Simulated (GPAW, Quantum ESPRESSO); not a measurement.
The S K edge of atom 1 in Na2S (Fm-3m), with 8 Na at 2.83 Å (cubic, site symmetry m-3m), was computed in 2 ways: full core hole (charged cell) and no core hole. Program and functional: Quantum ESPRESSO XSpectra, LDA, Lorentzian half width 0.3 eV up to 4 eV, rising linearly to 2.5 eV at 25 eV; cells of 3 and 12 atoms (the run without a hole in the smaller).

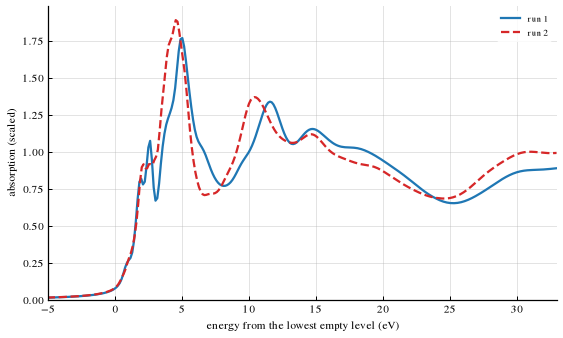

Each run is counted from its own lowest empty level or Fermi level and scaled to a mean of 1 over its first 20 eV. (XSpectra's own axis starts at xe0, in the gap; it has been shifted.)

The database entry behind the starting cell differs from later determinations by our own check (about 0.15 % long), so it need not match the best structure at ambient conditions.

Q: Which run is which?

Run 1: no core hole (area from −2 to 6 eV 5.5, main maxima 2.0 eV (0.82), 2.6 eV (1.07), 5.0 eV (1.77), 11.6 eV (1.34) and 14.8 eV (1.15)). Run 2: full core hole (charged cell) (area from −2 to 6 eV 6.0, main maxima 4.5 eV (1.89), 10.4 eV (1.37) and 14.7 eV (1.12)). With each curve scaled to its own mean, the area from −2 to 6 eV with the hole is 6.0 against 5.5, and the centre of weight from −1 to 20 eV moves by -0.3 eV (first and strongest maxima below 20 eV: 2.0 eV (0.82), 5.0 eV (1.77), 11.6 eV (1.34) and 14.8 eV (1.15) without the hole, 4.5 eV (1.89), 10.4 eV (1.37) and 14.7 eV (1.12) with it); the shape changes all the same, by 16 % r.m.s.

Measured cost of this study's runs, whether or not they are used above (LDA, Na2S, cutoff 62 Ry), on shared hosts:

| program | run | atoms | k-mesh | core hole | hardware | wall time |
| --- | --- | --- | --- | --- | --- | --- |
| Quantum ESPRESSO's pw.x | SCF | 3 | 7×7×7 | – | 4 MPI ranks of Arm Neoverse V1 | 6.2 s |
| Quantum ESPRESSO's xspectra.x | a stored spectrum broadened anew | 3 | 6×6×6 | – | 1 thread of Arm Neoverse V1 | 3.2 s |
| Quantum ESPRESSO's pw.x | SCF | 12 | 3×3×3 | FCH | 4 MPI ranks of Arm Neoverse V1 | 19 s |
| Quantum ESPRESSO's xspectra.x | a stored spectrum broadened anew | 12 | 4×4×4 | FCH | 1 thread of Arm Neoverse V1 | 1.7 s |

Each time is that of one step. Some steps read the files of earlier runs, which need not all be listed here.

[Hosts, paths, dates, database ids (printed as entryN), source tags and the programs' standing remarks are cut or masked in the printed files.]

[Lists of maxima count a maximum above −3 eV only where it reaches 4 % of the highest in the window and stands out from its surroundings by 2 % of it (1.5 % where it reaches 55 %); shoulders and weaker maxima are passed over, and of the rest the first, up to two pre-edge ones and the few strongest are named.]

[This study's Quantum ESPRESSO runs used version 7.5.]
